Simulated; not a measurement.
**CH5AlF2O: geometry relaxation (part 1 of 2)**

CH5AlF2O, computed with RKS PBE0-D4/def2-TZVP.

The geometry is a transition state displaced along its imaginary mode. The reaction was set up to form Al1–O6 and H2–H5 and to break Al1–H2 and H5–O6 (atoms counted from 1 in the order of the input); sticks are drawn by distance alone. Figures and captions count atoms from 1; the log counts them from 0 in places.

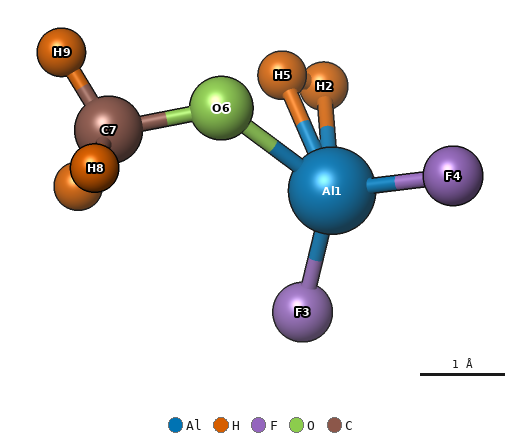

The input geometry (ball-and-stick view, seen at a tilt; atoms are numbered from 1 in the order of the input). Sticks mark near contacts. Bond lengths as drawn: Al–F 1.64 to 1.66 Å, Al–H 1.77 to 1.84 Å, Al–O 1.73 Å, C–H 1.09 to 1.10 Å, C–O 1.39 Å and H–H 0.67 Å.

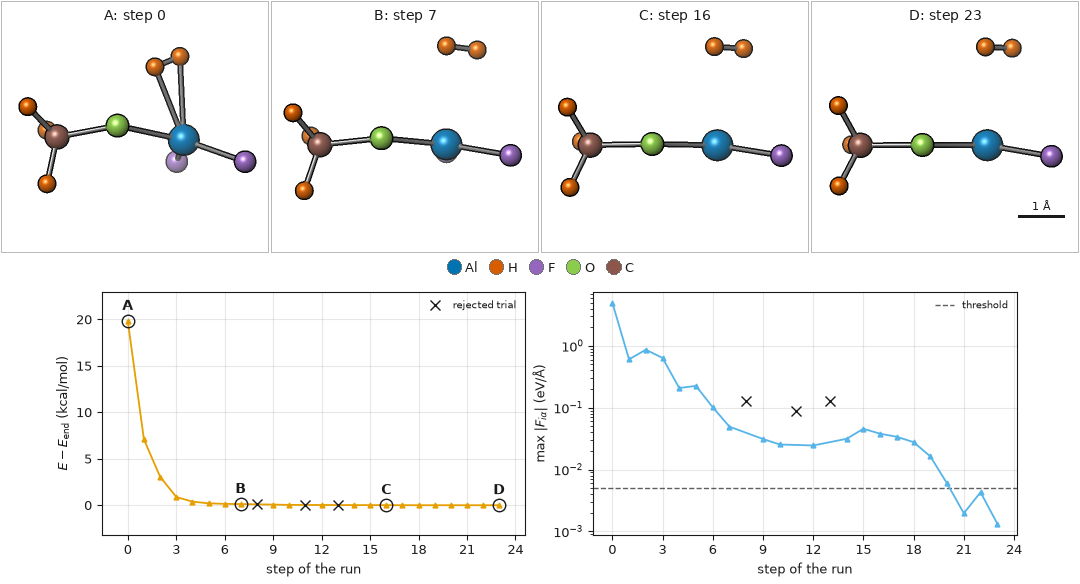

Frames of the relaxation (ball-and-stick view, seen at a tilt) above the curves, on which the letters mark them (the first geometry is step 0 here and step 1 in the log).

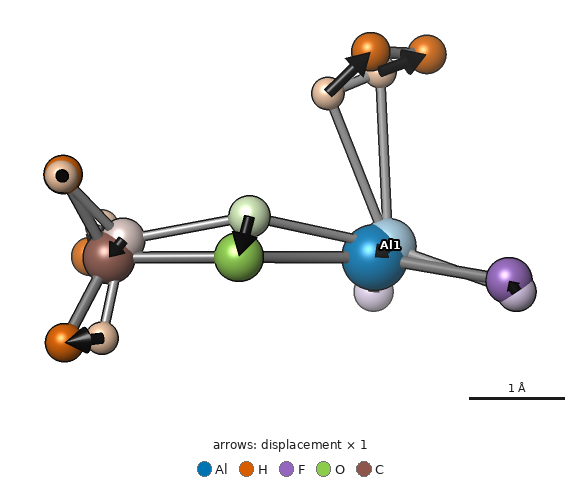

Start (faint) and end (solid) with the displacements as black arrows, at true length (ball-and-stick view, seen at a tilt). The two geometries are laid on each other by the best rigid fit. After 23 geometry steps the energy has fallen by 19.8 kcal/mol. Largest force component: 5 eV/Å at the start, 0.0013 eV/Å at the end. The line search rejected the trial steps at points 8, 11, 13 (counted from 0) and went back. H5 moves most after the best rigid fit: 0.63 Å. Largest moves by element: H 0.63 Å, O 0.44 Å, F 0.34 Å, C 0.24 Å, Al 0.19 Å. Among the contacts that change: Al1–H5 1.767 → 2.186 Å, Al1–H2 1.842 → 2.214 Å, H2–H5 0.672 → 0.756 Å, Al1–O6 1.730 → 1.668 Å. Among the angles that change: F3–Al1–O6 117.0° → 121.7°, Al1–O6–C7 132.0° → 136.6°. (Atoms are counted from 1 in the order of the input.)

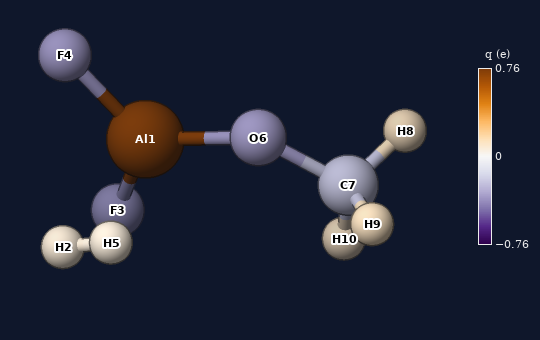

Mulliken charges, as the colour of each atom (ball-and-stick view, seen at a tilt; atoms are numbered from 1 in the order of the input). By element: Al +0.72, H +0.06 to +0.12, F −0.34, O −0.34 and C −0.21 e.

The input and output of the run follow.

Input
```yaml
crystal:
  periodic: [false, false, false]
  atoms:
    - {symbol: Al, position_ang: [-1.336338, 0.270826, -0.212545]}
    - {symbol: H, position_ang: [-1.319230, -1.316596, 0.720881]}
    - {symbol: F, position_ang: [-1.411079, -0.077681, -1.810177]}
    - {symbol: F, position_ang: [-2.518521, 1.237195, 0.428596]}
    - {symbol: H, position_ang: [-0.718977, -1.029304, 0.813150]}
    - {symbol: O, position_ang: [0.228928, 0.250643, 0.524300]}
    - {symbol: C, position_ang: [1.506849, 0.174808, -0.012896]}
    - {symbol: H, position_ang: [1.808910, 1.178847, -0.309098]}
    - {symbol: H, position_ang: [2.207364, -0.198060, 0.743341]}
    - {symbol: H, position_ang: [1.552094, -0.490577, -0.885551]}
basis:
  gaussian: {orbitals: def2-TZVP}
hamiltonian: {xc: pbe0, dispersion: d4}
relax: {f_tol: 0.005, max_steps: 200}
```

Command:
```bash
dft run in.yaml --threads 4 --pin off --events-out ev --progress --plain --max-ram 9574MiB
```

The program's output
```
Functional definition: PBE0
  name "PBE0"
  cite "Adamo & Barone, J. Chem. Phys. 110, 6158 (1999) doi:10.1063/1.478522"
  cite "Perdew, Burke & Ernzerhof, Phys. Rev. Lett. 77, 3865 (1996) doi:10.1103/PhysRevLett.77.3865"
  parent pbe
  parameter a = 0.25
  parameter kappa = 0.804
  parameter beta = 0.06672455060314922
  exchange = (1 - a)*pbe_x(kappa = kappa, mu = beta*pi^2/3) + a*exact_x
  correlation = pbe_c(beta = beta)
1142 factors; their error is unknown
mean field evaluation 1: about -15183.7063 eV, gradient 7.2e1 eV
mean field evaluation 2: about -15170.0370 eV, gradient 1.2e2 eV
mean field evaluation 4: about -15192.0842 eV, gradient 5.7e0 eV
mean field evaluation 8: about -15192.1620 eV, gradient 3.0e-1 eV
mean field evaluation 16: about -15192.1621 eV, gradient 2.9e-5 eV
mean field -15192.16214862 eV, -558.3016613443 hartree, gradient 2.9e-5 eV, S^2 0.000000; 0 other end points of the search recorded, 0 dependent functions left out
the calculation of the forces begins
reference -15192.16218299 eV, -558.3016626074 hartree; 25, 25 occupied and 166, 166 virtual orbitals, 1142 factors
relax step   1: F+E_penalty+E_count = -15192.29473850 eV  Δ(F+E_penalty+E_count) = +0.000e0 eV  max|allowed force component| = 5.016e0 eV/Å  Δτ_max = 0.0000 Å  (26 SCF iters, accepted)
these checks for a lower state are left out or cut short: starts, cluster_reference, orbital_swaps, neighbouring_geometries, increment
1142 factors; their error is unknown
mean field -15192.71683660 eV, -558.3220457515 hartree, gradient 1.2e-5 eV, S^2 0.000000; 0 other end points of the search recorded, 0 dependent functions left out
[... from here on the field's lines of each further geometry are left out, up to the last ...]
relax step   2: F+E_penalty+E_count = -15192.84798433 eV  Δ(F+E_penalty+E_count) = -5.532e-1 eV  max|allowed force component| = 6.048e-1 eV/Å  Δτ_max = 0.1914 Å  (30 SCF iters, accepted)
relax step   3: F+E_penalty+E_count = -15193.02171701 eV  Δ(F+E_penalty+E_count) = -1.737e-1 eV  max|allowed force component| = 8.666e-1 eV/Å  Δτ_max = 0.1954 Å  (31 SCF iters, accepted)
relax step   4: F+E_penalty+E_count = -15193.11624128 eV  Δ(F+E_penalty+E_count) = -9.452e-2 eV  max|allowed force component| = 6.384e-1 eV/Å  Δτ_max = 0.1940 Å  (29 SCF iters, accepted)
relax step   5: F+E_penalty+E_count = -15193.13822407 eV  Δ(F+E_penalty+E_count) = -2.198e-2 eV  max|allowed force component| = 2.079e-1 eV/Å  Δτ_max = 0.1922 Å  (30 SCF iters, accepted)
relax step   6: F+E_penalty+E_count = -15193.14604109 eV  Δ(F+E_penalty+E_count) = -7.817e-3 eV  max|allowed force component| = 2.256e-1 eV/Å  Δτ_max = 0.0822 Å  (30 SCF iters, accepted)
relax step   7: F+E_penalty+E_count = -15193.14856360 eV  Δ(F+E_penalty+E_count) = -2.523e-3 eV  max|allowed force component| = 1.015e-1 eV/Å  Δτ_max = 0.0362 Å  (31 SCF iters, accepted)
relax step   8: F+E_penalty+E_count = -15193.14965508 eV  Δ(F+E_penalty+E_count) = -1.091e-3 eV  max|allowed force component| = 4.937e-2 eV/Å  Δτ_max = 0.0157 Å  (32 SCF iters, accepted)
relax step   9: F+E_penalty+E_count = -15193.14949798 eV  Δ(F+E_penalty+E_count) = +1.571e-4 eV  max|allowed force component| = 1.294e-1 eV/Å  Δτ_max = 0.0836 Å  (30 SCF iters, rejected (line search))
relax step  10: F+E_penalty+E_count = -15193.15193193 eV  Δ(F+E_penalty+E_count) = -2.277e-3 eV  max|allowed force component| = 3.120e-2 eV/Å  Δτ_max = 0.0418 Å  (30 SCF iters, accepted)
relax step  11: F+E_penalty+E_count = -15193.15343396 eV  Δ(F+E_penalty+E_count) = -1.502e-3 eV  max|allowed force component| = 2.544e-2 eV/Å  Δτ_max = 0.0488 Å  (30 SCF iters, accepted)
relax step  12: F+E_penalty+E_count = -15193.15343028 eV  Δ(F+E_penalty+E_count) = +3.683e-6 eV  max|allowed force component| = 8.913e-2 eV/Å  Δτ_max = 0.0775 Å  (30 SCF iters, rejected (line search))
relax step  13: F+E_penalty+E_count = -15193.15392132 eV  Δ(F+E_penalty+E_count) = -4.874e-4 eV  max|allowed force component| = 2.450e-2 eV/Å  Δτ_max = 0.0378 Å  (30 SCF iters, accepted)
relax step  14: F+E_penalty+E_count = -15193.15250126 eV  Δ(F+E_penalty+E_count) = +1.420e-3 eV  max|allowed force component| = 1.284e-1 eV/Å  Δτ_max = 0.0737 Å  (30 SCF iters, rejected (line search))
relax step  15: F+E_penalty+E_count = -15193.15432474 eV  Δ(F+E_penalty+E_count) = -4.034e-4 eV  max|allowed force component| = 3.142e-2 eV/Å  Δτ_max = 0.0359 Å  (30 SCF iters, accepted)
relax step  16: F+E_penalty+E_count = -15193.15445389 eV  Δ(F+E_penalty+E_count) = -1.292e-4 eV  max|allowed force component| = 4.567e-2 eV/Å  Δτ_max = 0.0249 Å  (31 SCF iters, accepted)
relax step  17: F+E_penalty+E_count = -15193.15460945 eV  Δ(F+E_penalty+E_count) = -1.556e-4 eV  max|allowed force component| = 3.799e-2 eV/Å  Δτ_max = 0.0148 Å  (31 SCF iters, accepted)
relax step  18: F+E_penalty+E_count = -15193.15481768 eV  Δ(F+E_penalty+E_count) = -2.082e-4 eV  max|allowed force component| = 3.391e-2 eV/Å  Δτ_max = 0.0354 Å  (30 SCF iters, accepted)
relax step  19: F+E_penalty+E_count = -15193.15487220 eV  Δ(F+E_penalty+E_count) = -5.452e-5 eV  max|allowed force component| = 2.772e-2 eV/Å  Δτ_max = 0.0158 Å  (31 SCF iters, accepted)
relax step  20: F+E_penalty+E_count = -15193.15491794 eV  Δ(F+E_penalty+E_count) = -4.574e-5 eV  max|allowed force component| = 1.633e-2 eV/Å  Δτ_max = 0.0059 Å  (32 SCF iters, accepted)
relax step  21: F+E_penalty+E_count = -15193.15497517 eV  Δ(F+E_penalty+E_count) = -5.723e-5 eV  max|allowed force component| = 5.955e-3 eV/Å  Δτ_max = 0.0113 Å  (31 SCF iters, accepted)
relax step  22: F+E_penalty+E_count = -15193.15498557 eV  Δ(F+E_penalty+E_count) = -1.040e-5 eV  max|allowed force component| = 1.965e-3 eV/Å  Δτ_max = 0.0041 Å  (33 SCF iters, accepted)
relax step  23: F+E_penalty+E_count = -15193.15499371 eV  Δ(F+E_penalty+E_count) = -8.149e-6 eV  max|allowed force component| = 4.296e-3 eV/Å  Δτ_max = 0.0083 Å  (32 SCF iters, accepted)
the calculation of the forces begins
reference -15193.02297472 eV, -558.3332961203 hartree; 25, 25 occupied and 166, 166 virtual orbitals, 1142 factors
relax step  24: F+E_penalty+E_count = -15193.15499674 eV  Δ(F+E_penalty+E_count) = -3.029e-6 eV  max|allowed force component| = 1.334e-3 eV/Å  Δτ_max = 0.0064 Å  (32 SCF iters, accepted)
1142 factors; their error is unknown
mean field evaluation 192: about -15193.0229 eV, gradient 2.9e-3 eV
mean field -15193.02294019 eV, -558.3332948510 hartree, gradient 4.5e-5 eV, S^2 0.000000; 1 other end points of the search recorded, 0 dependent functions left out
the calculation of the forces begins
reference -15193.02297472 eV, -558.3332961203 hartree; 25, 25 occupied and 166, 166 virtual orbitals, 1142 factors
Total energy: -15193.15503128 eV, -558.3381491093 hartree
Atom 0 at    -1.183014     0.382742    -0.241188 Å, force    -0.000009    -0.000548    -0.000042 eV/Å
Atom 1 at    -1.842455    -1.506709     0.706484 Å, force     0.001317     0.000336     0.000612 eV/Å
Atom 2 at    -1.460913    -0.371462    -1.674333 Å, force    -0.000105    -0.000593    -0.001060 eV/Å
Atom 3 at    -2.442608     1.131513     0.491553 Å, force    -0.000050     0.000520     0.000780 eV/Å
Atom 4 at    -1.186743    -1.373911     1.059351 Å, force    -0.001334    -0.000045    -0.000738 eV/Å
Atom 5 at     0.362671     0.625242     0.336761 Å, force     0.000578     0.000149     0.000434 eV/Å
Atom 6 at     1.664089     0.334361    -0.088695 Å, force    -0.000546     0.000217     0.000429 eV/Å
Atom 7 at     2.230175     1.262020    -0.216143 Å, force    -0.000137    -0.000833    -0.000142 eV/Å
Atom 8 at     2.175927    -0.272313     0.664977 Å, force    -0.000208     0.000423    -0.000498 eV/Å
Atom 9 at     1.682871    -0.211382    -1.038765 Å, force     0.000494     0.000374     0.000225 eV/Å
Dipole moment:     0.370108    -0.291523     0.116032 e Å
```

Trajectory as extended XYZ (Å, eV, eV/Å), 24 frames, from step=1 to step=24
```
10
Properties=species:S:1:pos:R:3:forces:R:3 step=1 energy=-15192.29474
Al   -1.3363    0.2708   -0.2125    0.5705   1.2602   0.1618
H    -1.3192   -1.3166    0.7209   -5.0160  -2.7344  -0.4939
F    -1.4111   -0.0777   -1.8102   -0.1259  -0.2508  -0.0476
F    -2.5185    1.2372    0.4286    0.3117  -0.5655  -0.0980
H    -0.7190   -1.0293    0.8132    3.9393   1.2943   0.9628
O     0.2289    0.2506    0.5243   -0.4101   0.6406  -0.1356
C     1.5068    0.1748   -0.0129    0.3156   0.1878  -0.1278
H     1.8089    1.1788   -0.3091    0.4024   0.0307  -0.1775
H     2.2074   -0.1981    0.7433   -0.0396   0.0603  -0.0535
H     1.5521   -0.4906   -0.8856    0.0521   0.0767   0.0093
10
Properties=species:S:1:pos:R:3:forces:R:3 step=2 energy=-15192.84798
Al   -1.2905    0.3235   -0.2164    0.3231   0.6048   0.1103
H    -1.5043   -1.3653    0.7148   -0.6039  -0.3435  -0.0007
F    -1.4367   -0.1402   -1.7871   -0.0208  -0.0342   0.1033
F    -2.5309    1.1790    0.4635    0.3601  -0.3125  -0.1317
H    -0.8018   -1.0707    0.8230    0.1133  -0.4630   0.3251
O     0.2677    0.3031    0.5126   -0.4662   0.4698  -0.2878
C     1.5545    0.2125   -0.0243    0.1881  -0.0416  -0.0573
H     1.9135    1.1988   -0.3308    0.0928   0.0012  -0.0337
H     2.2363   -0.1817    0.7363   -0.0089   0.0562  -0.0208
H     1.5921   -0.4589   -0.8916    0.0224   0.0627  -0.0068
10
Properties=species:S:1:pos:R:3:forces:R:3 step=3 energy=-15193.02172
Al   -1.2454    0.3389   -0.2128    0.3781   0.3008   0.0219
H    -1.6907   -1.4196    0.7365    0.6502   0.1945   0.1142
F    -1.4236   -0.1731   -1.7679   -0.0204  -0.0092   0.1484
F    -2.4877    1.1726    0.4733    0.1785  -0.1819  -0.0482
H    -0.9377   -1.1976    0.8671   -0.8666  -0.5246   0.0248
O     0.3042    0.3473    0.4938   -0.3120   0.2357  -0.2923
C     1.5971    0.2534   -0.0442    0.0254  -0.0608   0.0230
H     1.9732    1.2344   -0.3527   -0.0330   0.0115   0.0143
H     2.2741   -0.1407    0.7193    0.0012   0.0107  -0.0072
H     1.6365   -0.4153   -0.9124   -0.0016   0.0232   0.0011
10
Properties=species:S:1:pos:R:3:forces:R:3 step=4 energy=-15193.11624
Al   -1.1893    0.3806   -0.2173   -0.0515  -0.1422  -0.0838
H    -1.8315   -1.4475    0.7288    0.5634   0.1286   0.1130
F    -1.4135   -0.2223   -1.7358    0.0201   0.0951   0.1519
F    -2.4545    1.1394    0.5012    0.0812  -0.0086  -0.0256
H    -1.0842   -1.3179    0.9084   -0.6384  -0.2290  -0.0805
O     0.3416    0.4129    0.4681    0.0517   0.1801  -0.1382
C     1.6357    0.2883   -0.0618   -0.0141  -0.0250   0.0556
H     2.0271    1.2618   -0.3752   -0.0176   0.0026   0.0154
H     2.3015   -0.1095    0.7091    0.0054  -0.0046  -0.0107
H     1.6671   -0.3857   -0.9255   -0.0001   0.0030   0.0030
10
Properties=species:S:1:pos:R:3:forces:R:3 step=5 energy=-15193.13822
Al   -1.1629    0.3625   -0.1914    0.0158   0.1522  -0.2079
H    -1.9401   -1.5073    0.7237    0.0367   0.0680  -0.0276
F    -1.3920   -0.2224   -1.7141   -0.0077  -0.0462   0.1415
F    -2.4103    1.1727    0.4985    0.0149  -0.1094   0.0624
H    -1.2173   -1.4509    0.9476   -0.0306  -0.0276   0.0086
O     0.3767    0.4739    0.4533   -0.0279   0.0042  -0.0300
C     1.6662    0.3221   -0.0779   -0.0244  -0.0571   0.0635
H     2.0600    1.2859   -0.4157   -0.0040  -0.0014   0.0011
H     2.3321   -0.0617    0.7001    0.0155  -0.0038  -0.0128
H     1.6876   -0.3746   -0.9240    0.0117   0.0211   0.0011
```

The PBE0-D4/def2-TZVP run behind this (10 atoms in its input) needed 1.7 min of wall time on 4 threads of Arm Neoverse N1. The host was shared, and the program was a development build.
